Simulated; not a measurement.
# LaI seen along its three axes

LaI (space group P6₃/mmc, No. 194), with a = 3.880 Å and c = 9.372 Å. Cell and atoms were relaxed with PBEsol with D4 dispersion.

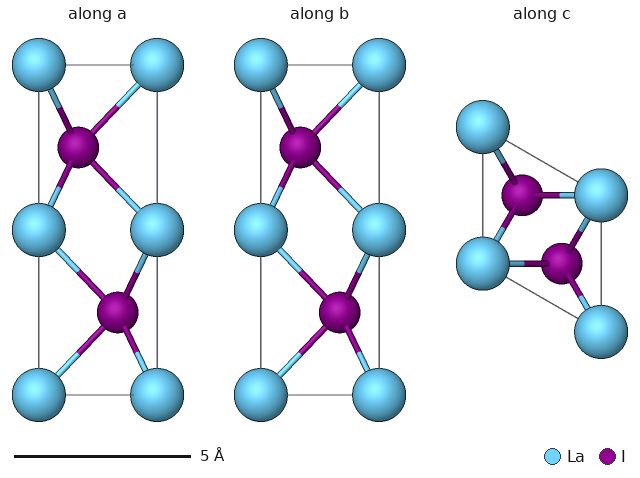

Down c the outline of the cell is a rhombus with angles of 60° and 120°, 3.88 Å on a side. The other two views show the cell's height c = 9.37 Å.

Atoms that lie behind one another merge in such a view: the 14 balls drawn show at 8 places down a, 8 places down b and 6 places down c.

Measured cost: 37 s on 2 threads of Arm Neoverse N1, shared host (cell relaxation, PBEsol-D4, LaI, 4 atoms, k-mesh 8×8×3, cutoff 420 eV).
